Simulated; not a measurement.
## Geometry relaxation of CH10AsNSi (part 1 of 2)

System: CH10AsNSi.
Method: RKS PBE0-D4/def2-SVP.

The input holds or restrains some coordinates. Forces given for the steps count only the free coordinates. Figures and captions count atoms from 1; the log counts them from 0 in places.

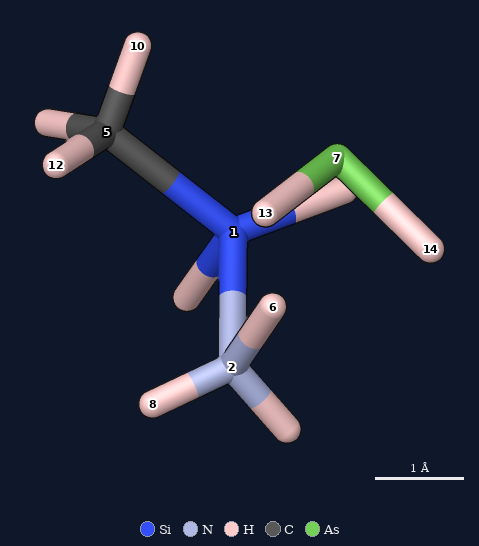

**Figure 1.** The starting structure (stick view, seen at a tilt; atoms are numbered from 1 in the order of the input). Bond lengths as drawn: As–H 1.52 Å, C–H 1.08 to 1.09 Å, C–Si 1.90 Å, H–N 1.01 to 1.21 Å, H–Si 1.46 to 1.51 Å and N–Si 1.89 Å.

**Key numbers**

```tsv
quantity	value
outcome	converged under the restraints of the input
total energy	−71382.3504 eV
mean-field energy	−71382.0743 eV
dispersion energy	−0.2761 eV
SCF solution under orbital rotations	stable
largest force (length of the vector) at the end, held atoms and coordinates included	0.799 eV/Å
dipole moment	5.21 D
hardware	8 threads of Arm Neoverse V2, 23 GiB of memory available, shared host
wall time	10 s (CPU time 65 s)
peak memory	0.35 GiB
```

**The input**
```yaml
crystal:
  periodic: [false, false, false]
  atoms:
    - {symbol: Si, position_ang: [-0.242700, -0.870400, 0.455200]}
    - {symbol: N, position_ang: [1.122900, 0.338000, 0.933800]}
    - {symbol: H, position_ang: [-0.447300, -1.291200, 1.892700]}
    - {symbol: H, position_ang: [0.107100, -2.169700, -0.121800]}
    - {symbol: C, position_ang: [-1.865800, 0.042100, 0.087600]}
    - {symbol: H, position_ang: [1.236100, 0.578400, -0.246900]}
    - {symbol: As, position_ang: [0.729400, 0.146600, -2.074500]}
    - {symbol: H, position_ang: [0.853500, 1.091200, 1.562400]}
    - {symbol: H, position_ang: [1.934200, -0.121300, 1.334400]}
    - {symbol: H, position_ang: [-2.220100, -0.200400, -0.909000]}
    - {symbol: H, position_ang: [-2.641300, -0.239200, 0.790800]}
    - {symbol: H, position_ang: [-1.742200, 1.120500, 0.136100]}
    - {symbol: H, position_ang: [0.949200, 1.642100, -1.887100]}
    - {symbol: H, position_ang: [2.227100, -0.066600, -1.953800]}
basis:
  gaussian: {orbitals: def2-SVP}
hamiltonian: {xc: pbe0, dispersion: d4}
relax: {f_tol: 0.04, max_steps: 150, escape_saddle: false, constraints: [{distance: [0, 6]}, {distance: [1, 5]}, {distance: [0, 1]}, {distance: [5, 6]}]}
```

Run as:
```bash
dft run in.yaml --threads 8 --pin off --events-out ev --progress --plain --max-ram 19148MiB
```

**Output**
```
Functional definition: PBE0
  name "PBE0"
  cite "Adamo & Barone, J. Chem. Phys. 110, 6158 (1999) doi:10.1063/1.478522"
  cite "Perdew, Burke & Ernzerhof, Phys. Rev. Lett. 77, 3865 (1996) doi:10.1103/PhysRevLett.77.3865"
  parent pbe
  parameter a = 0.25
  parameter kappa = 0.804
  parameter beta = 0.06672455060314922
  exchange = (1 - a)*pbe_x(kappa = kappa, mu = beta*pi^2/3) + a*exact_x
  correlation = pbe_c(beta = beta)
1378 factors; integrals over basis functions are off by at most 4.0e-4 eV
mean field evaluation 1: about -71375.4223 eV, gradient 5.4e1 eV
mean field evaluation 2: about -71372.0072 eV, gradient 6.5e1 eV
mean field evaluation 4: about -71381.8762 eV, gradient 3.2e0 eV
mean field evaluation 8: about -71381.9100 eV, gradient 1.3e-1 eV
mean field evaluation 16: about -71381.9101 eV, gradient 1.7e-5 eV
mean field -71381.91006786 eV, -2623.2368105974 hartree, gradient 1.7e-5 eV, S^2 0.000000; 0 other end points of the search recorded, 0 dependent functions left out
the calculation of the forces begins
reference -71381.91009756 eV, -2623.2368116888 hartree; 35, 35 occupied and 93, 93 virtual orbitals, 1378 factors
relax step   1: F+E_penalty+E_count = -71382.18761753 eV  Δ(F+E_penalty+E_count) = +0.000e0 eV  max|allowed force component| = 7.982e-1 eV/Å  Δτ_max = 0.0000 Å  (26 SCF iters, accepted)
  distance Si 0 - As 6 held at 2.894590 Å   reaction = -4.9670e-1 eV/Å
  distance N 1 - H 5 held at 1.210231 Å   reaction = +1.1714e0 eV/Å
  distance Si 0 - N 1 held at 1.885246 Å   reaction = +2.1369e-1 eV/Å
  distance H 5 - As 6 held at 1.945075 Å   reaction = -2.2295e-1 eV/Å
these checks for a lower state are left out or cut short: starts, cluster_reference, orbital_swaps, neighbouring_geometries, increment
1378 factors; integrals over basis functions are off by at most 3.7e-4 eV
mean field -71382.00928307 eV, -2623.2404566890 hartree, gradient 8.7e-6 eV, S^2 0.000000; 0 other end points of the search recorded, 0 dependent functions left out
the calculation of the forces begins
reference -71382.00931277 eV, -2623.2404577805 hartree; 35, 35 occupied and 93, 93 virtual orbitals, 1378 factors
relax step   2: F+E_penalty+E_count = -71382.28712510 eV  Δ(F+E_penalty+E_count) = -9.951e-2 eV  max|allowed force component| = 2.615e-1 eV/Å  Δτ_max = 0.1265 Å  (28 SCF iters, accepted)
  distance Si 0 - As 6 held at 2.894590 Å   reaction = -4.5454e-1 eV/Å
  distance N 1 - H 5 held at 1.210231 Å   reaction = +6.6458e-1 eV/Å
  distance Si 0 - N 1 held at 1.885246 Å   reaction = +2.4706e-2 eV/Å
  distance H 5 - As 6 held at 1.945075 Å   reaction = -1.6771e-1 eV/Å
these checks for a lower state are left out or cut short: starts, cluster_reference, orbital_swaps, neighbouring_geometries, increment
1378 factors; integrals over basis functions are off by at most 3.7e-4 eV
mean field -71382.04423564 eV, -2623.2417411725 hartree, gradient 1.7e-5 eV, S^2 0.000000; 0 other end points of the search recorded, 0 dependent functions left out
the calculation of the forces begins
reference -71382.04426537 eV, -2623.2417422651 hartree; 35, 35 occupied and 93, 93 virtual orbitals, 1378 factors
relax step   3: F+E_penalty+E_count = -71382.32113512 eV  Δ(F+E_penalty+E_count) = -3.401e-2 eV  max|allowed force component| = 4.229e-1 eV/Å  Δτ_max = 0.1950 Å  (28 SCF iters, accepted)
  distance Si 0 - As 6 held at 2.894590 Å   reaction = -8.1546e-1 eV/Å
  distance N 1 - H 5 held at 1.210231 Å   reaction = +3.3957e-1 eV/Å
  distance Si 0 - N 1 held at 1.885246 Å   reaction = +1.2445e-1 eV/Å
  distance H 5 - As 6 held at 1.945075 Å   reaction = +1.5750e-3 eV/Å
these checks for a lower state are left out or cut short: starts, cluster_reference, orbital_swaps, neighbouring_geometries, increment
1378 factors; integrals over basis functions are off by at most 3.6e-4 eV
mean field evaluation 32: about -71381.8854 eV, gradient 2.2e-1 eV
mean field -71381.89557841 eV, -2623.2362781199 hartree, gradient 2.4e-5 eV, S^2 0.000000; 0 other end points of the search recorded, 0 dependent functions left out
the calculation of the forces begins
reference -71381.89560799 eV, -2623.2362792071 hartree; 35, 35 occupied and 93, 93 virtual orbitals, 1378 factors
relax step   4: F+E_penalty+E_count = -71382.17201740 eV  Δ(F+E_penalty+E_count) = +1.491e-1 eV  max|allowed force component| = 8.059e-1 eV/Å  Δτ_max = 0.2000 Å  (27 SCF iters, rejected (line search))
  distance Si 0 - As 6 held at 2.894590 Å   reaction = -1.0171e0 eV/Å
  distance N 1 - H 5 held at 1.210231 Å   reaction = +1.3993e-1 eV/Å
  distance Si 0 - N 1 held at 1.885246 Å   reaction = +7.6839e-1 eV/Å
  distance H 5 - As 6 held at 1.945075 Å   reaction = -1.4820e-2 eV/Å
these checks for a lower state are left out or cut short: starts, cluster_reference, orbital_swaps, neighbouring_geometries, increment
1378 factors; integrals over basis functions are off by at most 3.7e-4 eV
mean field -71382.06614051 eV, -2623.2425461614 hartree, gradient 1.9e-5 eV, S^2 0.000000; 0 other end points of the search recorded, 0 dependent functions left out
the calculation of the forces begins
reference -71382.06617008 eV, -2623.2425472481 hartree; 35, 35 occupied and 93, 93 virtual orbitals, 1378 factors
relax step   5: F+E_penalty+E_count = -71382.34298348 eV  Δ(F+E_penalty+E_count) = -2.185e-2 eV  max|allowed force component| = 2.828e-1 eV/Å  Δτ_max = 0.1000 Å  (28 SCF iters, accepted)
  distance Si 0 - As 6 held at 2.894590 Å   reaction = -5.9192e-1 eV/Å
  distance N 1 - H 5 held at 1.210231 Å   reaction = +9.7665e-2 eV/Å
  distance Si 0 - N 1 held at 1.885246 Å   reaction = +3.7900e-1 eV/Å
  distance H 5 - As 6 held at 1.945075 Å   reaction = -1.4336e-1 eV/Å
these checks for a lower state are left out or cut short: starts, cluster_reference, orbital_swaps, neighbouring_geometries, increment
1378 factors; integrals over basis functions are off by at most 3.6e-4 eV
mean field -71382.06454904 eV, -2623.2424876761 hartree, gradient 4.6e-5 eV, S^2 0.000000; 0 other end points of the search recorded, 0 dependent functions left out
the calculation of the forces begins
reference -71382.06457870 eV, -2623.2424887659 hartree; 35, 35 occupied and 93, 93 virtual orbitals, 1378 factors
relax step   6: F+E_penalty+E_count = -71382.34067251 eV  Δ(F+E_penalty+E_count) = +2.311e-3 eV  max|allowed force component| = 5.084e-1 eV/Å  Δτ_max = 0.0491 Å  (25 SCF iters, rejected (line search))
  distance Si 0 - As 6 held at 2.894590 Å   reaction = -6.9957e-1 eV/Å
  distance N 1 - H 5 held at 1.210231 Å   reaction = -6.1519e-2 eV/Å
  distance Si 0 - N 1 held at 1.885246 Å   reaction = +3.8364e-1 eV/Å
  distance H 5 - As 6 held at 1.945075 Å   reaction = -1.6486e-1 eV/Å
these checks for a lower state are left out or cut short: starts, cluster_reference, orbital_swaps, neighbouring_geometries, increment
1378 factors; integrals over basis functions are off by at most 3.6e-4 eV
mean field -71382.07422040 eV, -2623.2428430921 hartree, gradient 4.3e-5 eV, S^2 0.000000; 0 other end points of the search recorded, 0 dependent functions left out
the calculation of the forces begins
reference -71382.07425005 eV, -2623.2428441817 hartree; 35, 35 occupied and 93, 93 virtual orbitals, 1378 factors
relax step   7: F+E_penalty+E_count = -71382.35032811 eV  Δ(F+E_penalty+E_count) = -7.345e-3 eV  max|allowed force component| = 2.473e-2 eV/Å  Δτ_max = 0.0239 Å  (25 SCF iters, accepted)
  distance Si 0 - As 6 held at 2.894590 Å   reaction = -6.9345e-1 eV/Å
  distance N 1 - H 5 held at 1.210231 Å   reaction = +3.8655e-2 eV/Å
  distance Si 0 - N 1 held at 1.885246 Å   reaction = +3.2800e-1 eV/Å
  distance H 5 - As 6 held at 1.945075 Å   reaction = -1.3080e-1 eV/Å
1378 factors; integrals over basis functions are off by at most 3.6e-4 eV
mean field evaluation 64: about -71382.0742 eV, gradient 1.3e-1 eV
```

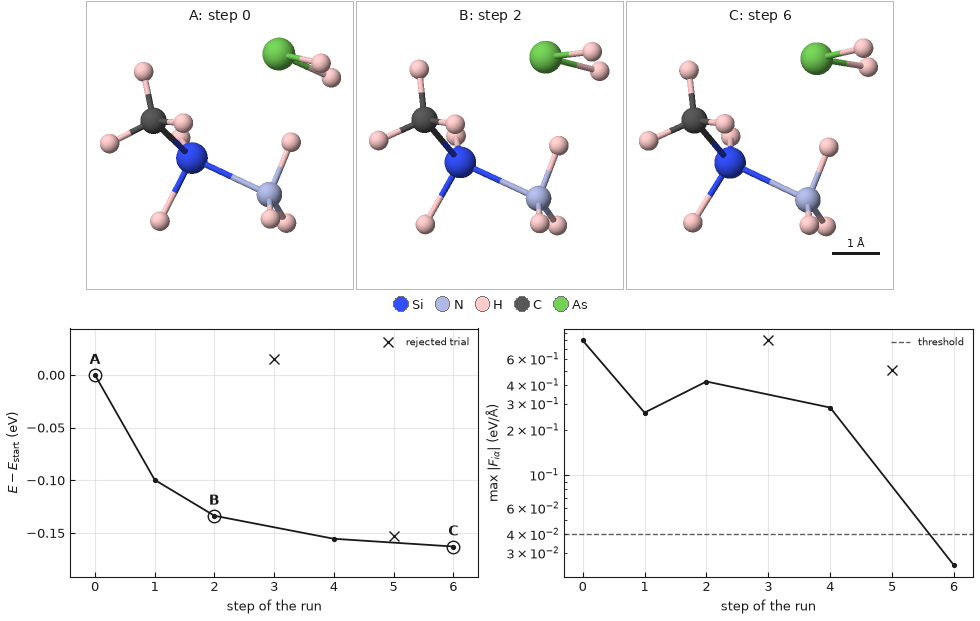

**Figure 2.** Frames of the restrained relaxation (ball-and-stick view, seen at a tilt) above the curves, on which the letters mark them (the first geometry is step 0 here and step 1 in the log).

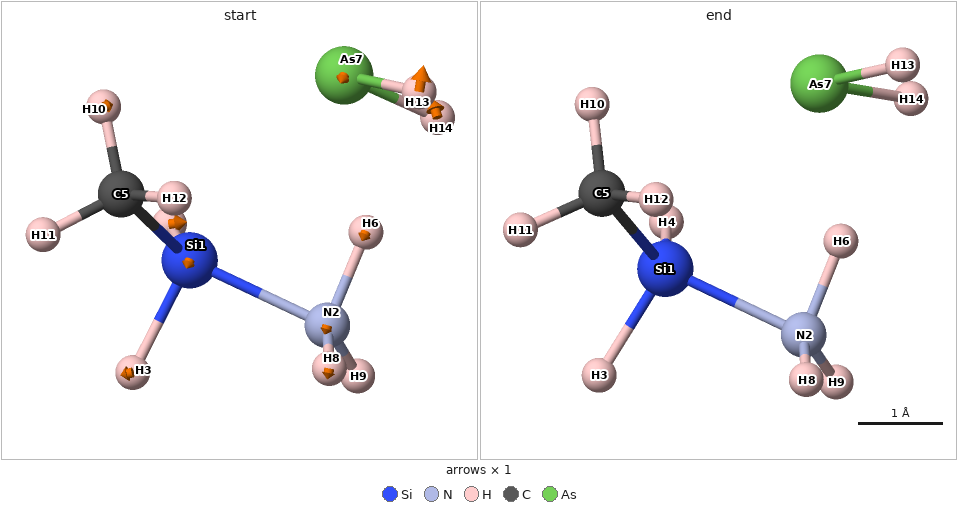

**Figure 3.** Before (left) and after (right) the restrained relaxation, at one scale (ball-and-stick view, seen at a tilt). The orange arrows give the displacements, at true length. After 6 geometry steps the energy has fallen by 0.163 eV. The largest force component goes from 0.8 to 0.025 eV/Å. The line search rejected the trial steps at points 3, 5 (counted from 0) and went back. The atom that moves furthest after the best rigid fit is H13 (0.33 Å). By element the largest moves are H 0.33 Å, As 0.13 Å, Si 0.12 Å, N 0.12 Å, C 0.03 Å. Among the contacts that change: Si1–C5 1.898 → 1.871 Å, Si1–H4 1.464 → 1.483 Å, C5–H11 1.084 → 1.101 Å, C5–H10 1.085 → 1.099 Å. Among the angles that change: N2–Si1–H4 119.7° → 110.7°, N2–Si1–H3 92.0° → 97.3°, H3–Si1–H4 99.2° → 104.0°. (Atoms are counted from 1 in the order of the input.)
